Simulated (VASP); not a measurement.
# Dynamics of CsGdMnSe3 at finite temperature, part 3 of 3

What do the atoms of CsGdMnSe3 do when heated? The start is a cell from a database of measured crystal structures.

VASP 6.6.1; PBE, spin-polarised from a ferromagnetic start, 4f electrons in the core; plane waves and PAW (Gd_3, Cs_sv, Se, Mn).

Still holding for the runs below: The data set Gd_3 holds the 4f electrons frozen in the core, so no f bands or f moments appear. The magnetic state follows from one typed start and may not be the lowest.

So far. Step 2 (Relax the host): The run ended after 21 ionic steps, 0.055 eV below its first step, once forces and stress met EDIFFG = -0.03.

### Step 3. Molecular dynamics (continued)

OUTCAR, selected parts (step 3):

```text
 Found      1 irreducible k-points:

   k-points           NKPTS =      1   k-points in BZ     NKDIM =      1   number of bands    NBANDS=    132

   dimension x,y,z NGX =    32 NGY =   64 NGZ =   42
   dimension x,y,z NGXF=    64 NGYF=  128 NGZF=   84

   ENCUT  =  230.0 eV  16.90 Ry    4.11 a.u.  10.37 20.74 13.80*2*pi/ulx,y,z

   NELECT =     172.0000    total number of electrons

 E-fermi :   2.2058

 spin component 1
 k-point     1 :       0.0000    0.0000    0.0000
  band No.  band energies     occupation
    ...
     93       1.5159      0.99874
     94       1.7827      0.98357
     95       1.8273      0.97493
     96       1.9385      0.92994
     97       3.8325      0.00000
     98       3.8418      0.00000
     99       3.9922      0.00000
    100       4.0568      0.00000
    101       4.2619      0.00000
    102       4.3810      0.00000
    ...

 spin component 2
 k-point     1 :       0.0000    0.0000    0.0000
  band No.  band energies     occupation
    ...
     72       0.7786      1.00000
     73       0.8351      1.00000
     74       1.1023      0.99998
     75       1.1540      0.99996
     76       1.2049      0.99994
     77       2.4322      0.10072
     78       2.7091      0.00764
     79       2.7606      0.00465
     80       2.9133      0.00107
     81       3.1110      0.00016
    ...

  Total       -0.3958558     -7.4488318    -11.1763575     -4.9142959      3.8279606     -0.3665003
  in kB       -0.8211425    -15.4514665    -23.1836507    -10.1939579      7.9405209     -0.7602490
  external PRESSURE =     -13.1520866 kB  Pullay stress =       0.0000000 kB

  energy-cutoff  :      230.00
  volume of cell :      772.38
      direct lattice vectors                 reciprocal lattice vectors
     2.132672391 -8.110379436  0.000000000     0.234447636 -0.061649397  0.000000000
     4.265344782 16.220758873  0.000000000     0.117223818  0.030824698  0.000000000
     0.000000000  0.000000000 11.163586279     0.000000000  0.000000000  0.089576949

 POSITION                                       TOTAL-FORCE (eV/Angst)
 -----------------------------------------------------------------------------------
      6.33121      7.88207      0.01190         0.555912      0.906950     -0.675028
      4.20822     -0.00826     11.05935        -0.240058      1.286146      0.452561
      6.21135      7.74814      5.47967        -0.104730      0.580322      1.230178
      2.24627      8.23704      5.65136         0.232000      0.068168     -1.256158
      1.97292     -3.92427      2.61406         0.529682     -0.042006      0.047203
      4.55455      4.56520      2.81163        -0.432329     -0.662520      0.109687
      1.76657      3.69671      8.83003         0.436862     -0.053520     -0.356372
      3.98816     12.14846      8.70535         0.299150      0.225553     -0.236665
      2.23317      7.37501      2.77260        -0.463319     -0.672885      0.082119
      4.43371     15.45763      2.81605         0.208425     -0.194189     -0.841963
      2.13978     -7.26876      8.29461         0.148137     -0.653875      0.056140
      2.46705      9.19026      8.30352        -0.908872     -0.073563      0.250252
      2.35368     -1.87299     10.23524        -0.957406      0.488933     -0.322471
      4.02471      6.27700     10.86971         1.102200     -0.715716     -0.879462
      2.35858      2.04957      5.04624        -0.068969     -0.278030      0.214237
      4.58631      9.97294      4.67511        -0.684080     -0.679848     -0.025294
      2.04807      1.69252      0.58007         0.038413      0.162985      0.779076
      4.34442     10.24033      0.39715         0.054419     -1.505904      0.722359
      1.93997     -2.03869      5.97623         1.118931      0.761558      0.759303
      4.03911      6.03051      6.43363         0.250593      0.539333     -0.017645
      2.42330      0.80590      2.99915        -0.611669      0.142532     -0.773898
      4.32014      8.54871      2.54000         0.514136      1.544372      0.075427
      2.54369     -0.43036      8.02595        -1.436680     -0.826728      0.353606
      4.29084      7.52792      8.42165         0.425555     -0.396584      0.252316
 -----------------------------------------------------------------------------------
    total drift:                                0.006303     -0.048516     -0.000492

  FREE ENERGIE OF THE ION-ELECTRON SYSTEM (eV)
  ---------------------------------------------------
  free  energy   TOTEN  =      -127.1192212389 eV

  energy  without entropy=     -127.0267965422  energy(sigma->0) =     -127.07300889

[... 3 further parts left out ...]
```

CONTCAR:

```
CsGdMnSe3
   1.00000000000000
     2.1326723907999998   -8.1103794364000006    0.0000000000000000
     4.2653447815999996   16.2207588728000012    0.0000000000000000
     0.0000000000000000    0.0000000000000000   11.1635862785000004
  Gd              Cs              Se              Mn
     4     4    12     4
Direct
    -0.0015878330620060   -0.0148691942078405    0.0010660935465048
    -0.0128827465093693    0.4930493318916486   -0.0093375173927728
    -0.0214307619083510   -0.0330474973602585    0.4908524193142558
     0.0188239284769510    0.5172206447224614    0.5062313300313902
     0.7044743902021509    0.1103084275919812    0.2341596969483478
     0.7863603824536501    0.6746221947381494    0.2518575941086078
     0.1862685912629275    0.3210344190355155    0.7909674197452855
     0.1860701628631153    0.8419806032899698    0.7797989758349371
     0.0688964016098561    0.4891128386071997    0.2483613860113939
     0.0865189755675383    0.9962129965916658    0.2522531419346793
     0.9497811653242008    0.0267757643539798    0.7430054306402298
     1.0118212014141630    0.5724843908409004    0.7438036496101722
     0.6672822691617506    0.2181724961396853    0.9168414516661234
     0.5566111205544425    0.6652791177064885    0.9736756885494127
     0.4266084960287980    0.3396591623398695    0.4520264812215731
     0.4604225921674784    0.8450371276395905    0.4187819557112980
     0.3758228593166187    0.2922544903988697    0.0519604856893449
     0.3872287421567744    0.8249242689481752    0.0355754952483955
     0.5805054075068913    0.1645684508839594    0.5353325698132887
     0.5751827437731301    0.6593688755575607    0.5763050772219612
     0.5184536893217095    0.3089100622791174    0.2686545066858682
     0.4858228392207699    0.7699340653519321    0.2275251474980586
     0.6228940376713580    0.2849153737973995    0.7189404671356805
     0.5418864211612573    0.7350350546613245    0.7543859495523356
```

The trajectory, sampled:

| time (fs) | T (K) | potential (meV/atom) |
| --- | --- | --- |
| 2.0 | 1302 | 0.0 |
| 36.0 | 999 | 96.4 |
| 68.0 | 1196 | 139.4 |
| 102.0 | 969 | 158.0 |
| 134.0 | 854 | 163.2 |
| 168.0 | 975 | 168.8 |
| 202.0 | 1039 | 176.8 |
| 234.0 | 1078 | 178.4 |
| 268.0 | 1228 | 192.5 |
| 300.0 | 980 | 191.4 |
| 334.0 | 1178 | 183.3 |
| 368.0 | 1438 | 154.3 |
| 400.0 | 1212 | 168.9 |
| 434.0 | 1608 | 122.9 |
| 466.0 | 1299 | 131.9 |
| 500.0 | 1572 | 123.5 |

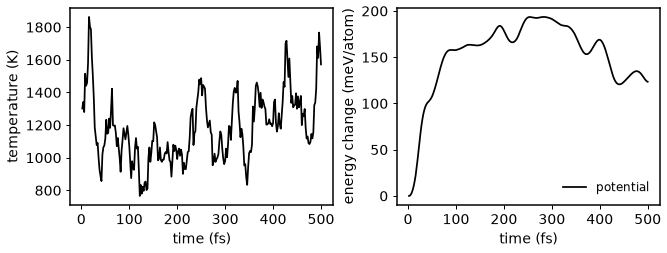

Temperature and energies against time.

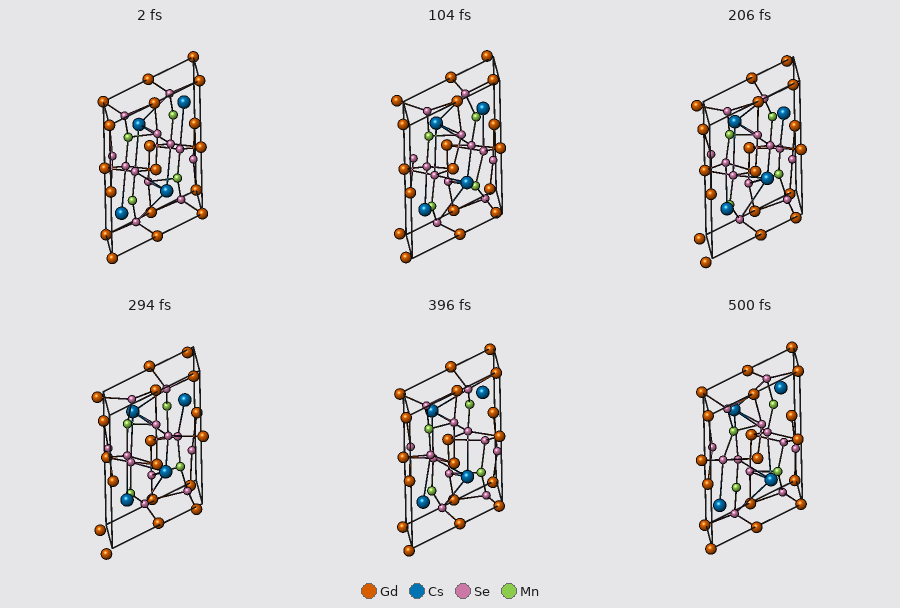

6 frames of the run. Bonds to atoms that aren't drawn are left out.

Mean square displacement at the end: Gd 0.070 Å², Cs 0.22 Å², Se 0.11 Å², Mn 0.14 Å².

Positions (Å) and forces (eV/Å) at 500.0 fs:

```xyz
24
Lattice="2.133 -8.110 0.000 4.265 16.221 0.000 0.000 0.000 11.164" Properties=species:S:1:pos:R:3:forces:R:3 pbc="T T T"
Gd    6.331    7.882    0.012    0.556    0.907   -0.675
Gd    4.208   -0.008   11.059   -0.240    1.286    0.453
Gd    6.211    7.748    5.480   -0.105    0.580    1.230
Gd    2.246    8.237    5.651    0.232    0.068   -1.256
Cs    1.973   -3.924    2.614    0.530   -0.042    0.047
Cs    4.555    4.565    2.812   -0.432   -0.663    0.110
Cs    1.767    3.697    8.830    0.437   -0.054   -0.356
Cs    3.988   12.148    8.705    0.299    0.226   -0.237
Se    2.233    7.375    2.773   -0.463   -0.673    0.082
Se    4.434   15.458    2.816    0.208   -0.194   -0.842
Se    2.140   -7.269    8.295    0.148   -0.654    0.056
Se    2.467    9.190    8.304   -0.909   -0.074    0.250
Se    2.354   -1.873   10.235   -0.957    0.489   -0.322
Se    4.025    6.277   10.870    1.102   -0.716   -0.879
Se    2.359    2.050    5.046   -0.069   -0.278    0.214
Se    4.586    9.973    4.675   -0.684   -0.680   -0.025
Se    2.048    1.693    0.580    0.038    0.163    0.779
Se    4.344   10.240    0.397    0.054   -1.506    0.722
Se    1.940   -2.039    5.976    1.119    0.762    0.759
Se    4.039    6.031    6.434    0.251    0.539   -0.018
Mn    2.423    0.806    2.999   -0.612    0.143   -0.774
Mn    4.320    8.549    2.540    0.514    1.544    0.075
Mn    2.544   -0.430    8.026   -1.437   -0.827    0.354
Mn    4.291    7.528    8.422    0.426   -0.397    0.252
```

Numbers from this step:

```
electronic cycles                                 : 1052
electrons                                         : 172
moment of the cell, from the last line of the log : 19.77 μB
mean temperature over the second half             : 1252 K
mean potential energy over the second half        : -5.259 eV/atom
```

The pair distribution g(r) has structure finer than the step of the table below, so its rows give means over 0.5 Å, whole bins alone (the curve runs from 0.0429 to 5.96 Å). Peaks (Å: height): Se-Se 4.16: 3.49; Se-Gd 2.87: 7.25, 5.44: 1.81; Se-Cs 3.64: 3.76, 4.07: 2.20, 5.61: 1.10; Gd-Gd 4.16: 3.40, 4.33: 2.54, 4.50: 1.94, 5.19: 2.19; Gd-Cs 4.41: 2.01, 4.67: 2.76, 4.93: 3.06, 5.53: 3.35.

Second half of the stage. The pair distribution g(r) by r; means over each step:

| r (Å) | Se-Se | Se-Gd | Se-Cs | Gd-Gd | Gd-Cs | Cs-Cs |
| --- | --- | --- | --- | --- | --- | --- |
| 2.0 | 0 | 0 | 0 | 0 | 0 | 0 |
| 2.5 | 0 | 1.53 | 0 | 0 | 0 | 0 |
| 3.0 | 0.00407 | 4.84 | 0.289 | 0 | 0 | 0 |
| 3.5 | 0.476 | 0.488 | 2.77 | 0 | 0 | 0.0866 |
| 4.0 | 2.69 | 0.105 | 2.09 | 1.35 | 0.232 | 1.87 |
| 4.5 | 1.83 | 0.109 | 0.573 | 1.65 | 1.38 | 1.10 |
| 5.0 | 0.654 | 0.921 | 0.355 | 0.689 | 2.55 | 0.686 |
| 5.5 | 0.616 | 1.39 | 0.731 | 0.839 | 2.17 | 1.11 |

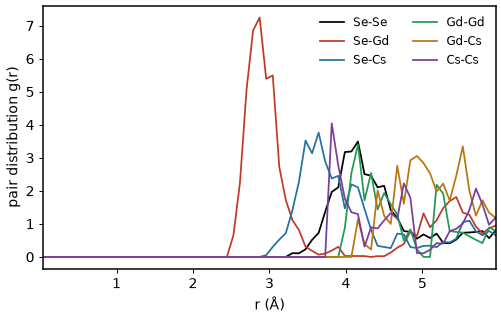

Pair distribution g(r), plotted against r.

From every step, with the plain mean of all displacements taken off; figures from the saved frames alone differ a little. The mean square displacement by time:

| time (fs) | Gd (Å²) | Cs (Å²) | Se (Å²) | Mn (Å²) |
| --- | --- | --- | --- | --- |
| 50 | 0.0585 | 0.0746 | 0.0789 | 0.0473 |
| 100 | 0.256 | 0.295 | 0.101 | 0.206 |
| 150 | 0.432 | 0.501 | 0.131 | 0.119 |
| 200 | 0.453 | 0.626 | 0.211 | 0.105 |
| 250 | 0.482 | 0.565 | 0.281 | 0.129 |
| 300 | 0.509 | 0.371 | 0.308 | 0.203 |
| 350 | 0.381 | 0.229 | 0.290 | 0.220 |
| 400 | 0.245 | 0.194 | 0.210 | 0.125 |
| 450 | 0.142 | 0.210 | 0.126 | 0.0893 |

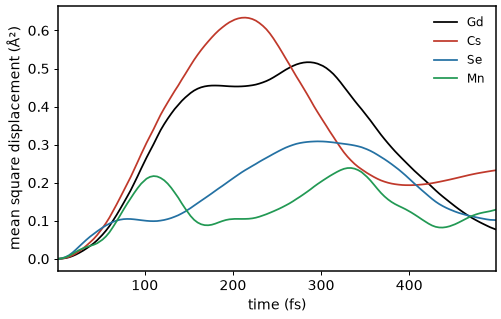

Mean square displacement, plotted against time.

### Step 4. Summary of results

```yaml
stage_1_csvr_1200_to_1200_k: mean temperature over the second half 1252 K
```

**Reading.** Over the second half of the last stage the temperature averages 1252 K, against a target of 1200 K at its end. The stage lasts 498 fs, and over its second half the mean square displacements average 0.31 Å² for Gd, 0.28 Å² for Cs, 0.23 Å² for Se and 0.15 Å² for Mn. The run is short and the cell small, so averages carry sampling noise and a crystal can overheat past its melting point. The potential energy still drifts in the second half, so the structure has not settled and the averages are not those of equilibrium. Pair distances beyond half the cell's width count periodic images.

Wall times of the underlying runs (VASP, PBE, spin-polarised, CsGdMnSe3), all on 4 MPI ranks of Intel Xeon 6975P-C (Granite Rapids), shared host:

| run | atoms | k-mesh | cutoff | wall time |
| --- | --- | --- | --- | --- |
| cell relaxation | 12 | 4×4×2 | 360 eV | 15 min |
| dynamics of 250 steps | 24 | 1×1×1 | 230 eV | 29 min |

[Lines on the potential files, build, host, timing and source positions are cut from VASP's logs without a mark.]

[Logs are printed without paths, hosts, clocks, repeated set-up lines and the standing remarks that a program may print on its own settings, such as how far it seeks lower states.]

[Hosts, paths, dates, database ids (printed as entryN), source tags and the programs' standing remarks are cut or masked in the printed files.]

[Runs that stopped without an error message from VASP are left out.]
